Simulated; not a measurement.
System: zincblende ZnS, space group F-43m, 2 atoms in the primitive cell, in a cell relaxed beforehand; cubic a = 5.297 Å. Here the cell is stretched along z by ±0.5 %, with x and y held, and the atoms are carried along without relaxing. Level of theory: LDA, built-in PAW set, no spin polarisation, no spin-orbit coupling, 8×8×8 k mesh, 420 eV cutoff, fixed occupations.

Unstrained, the conduction levels that are followed lie 2.12 eV (Γ) and 3.05 eV (X) above the valence top at Γ.

How will the band edges respond?

Answer. For each 1 % of strain: −45 meV at Γ, +61 meV at X [001] and +5 meV at X [100]/[010]. For the X levels E[001] − E[100] = Ξu (εzz − εxx), and the splitting is +56 meV for 1 %, so Ξu = 5.6 eV. The threefold valence top splits at 38 meV for each 1 % of strain; under tension the single level lies below the pair. With E(single) − E(pair) = 3b (εzz − εxx), b = −1.25 eV.

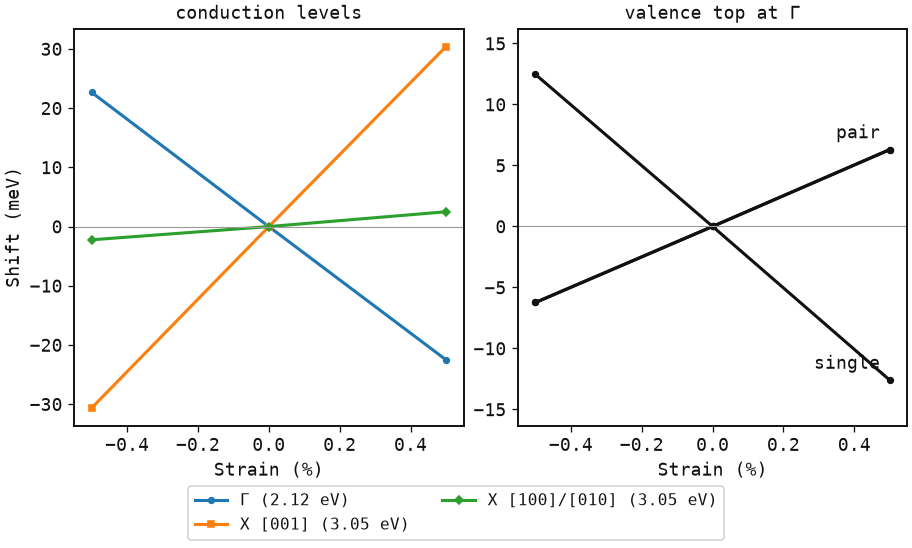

Shifts of the lowest conduction level at the points named, against the centre of the valence top at Γ (unstrained energies in the legend), and the splitting of that top about its centre. Directions are on the cubic axes.

The PAW data sets were made with another functional. LDA, GGA and most meta-GGA functionals understate gaps. Spin-orbit coupling, left out here, splits this threefold top even without strain.

Time and hardware: 3 timed runs behind this (inputs of 2 atoms) needed 1.3 to 2.5 s of wall time each, on one thread of Intel Xeon 6975P-C (Granite Rapids). Launch command: `dft run input.yaml --threads 1 --pin off --max-ram 3072MiB --backend cpu --events-out ev --progress --plain --runs-dir out`. The hosts were shared with other jobs. The program was a development build.
